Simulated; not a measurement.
# F_i in VO₂F: formation energy and charge states

An F interstitial, placed in a void with 6 neighbours (F_i) in VO₂F (Cc), in a supercell of 64 atoms, by r²SCAN, at geometries from PBEsol. Formation energies are given with chemical potentials of the pure elements. For F this is the F-rich limit, where the defect costs the least; other conditions shift all charge states alike. The solid line is the lowest formation energy, dotted lines continue each charge state, and the slope is the charge.

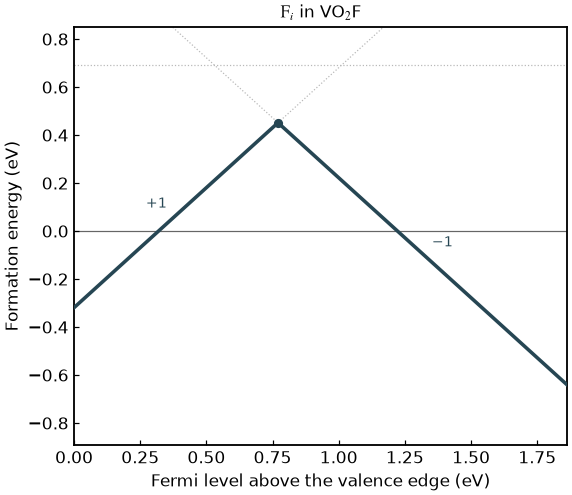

From the valence edge to the conduction edge the lowest charge state goes +1 → −1. The transition level is ε(+1/−1) = 0.77 eV above the valence edge. 0 is never the lowest state: the defect goes from +1 straight to −1, which is called negative-U behaviour.

| charge state | formation energy at the valence edge (eV) | at the conduction edge (eV) |
| --- | --- | --- |
| +1 | −0.32 | 1.54 |
| 0 | 0.69 | 0.69 |
| −1 | 1.22 | −0.64 |

Charge states from +1 to −1 were run. Only this site was run; in some charge states another one may be lower. The corrections for finite cell size reach 0.14 eV. The gap is 1.86 eV in r²SCAN, as a rule still less than the measured one. Whether VO₂F takes this structure at room conditions isn't tested here.

Values given without a source come from calculations.

Wall times in the study that this comes from, which may hold more runs than are used here, all on 4 threads of Arm Neoverse V1, shared host:

| run | level | formula | atoms | charge | k-mesh | cutoff | wall time |
| --- | --- | --- | --- | --- | --- | --- | --- |
| SCF | r2SCAN | V16O32F17 | 65 | -1 | 1×1×1 | 500 eV | 46 s |
| SCF | r2SCAN, spin-polarised | V16O32F17 | 65 | 0 | 1×1×1 | 500 eV | 2.3 min |
| SCF | r2SCAN | V16O32F17 | 65 | +1 | 1×1×1 | 500 eV | 45 s |
| SCF and bands | r2SCAN | VO2F | 8 | 0 | 2×2×2 | 500 eV | 27 s |
| place-levels (post-processing) | r2SCAN | V16O32F17 | 65 | 0 | – | – | 0.18 s |

Each time is that of one step. Some steps read the files of earlier runs, which need not all be listed here.
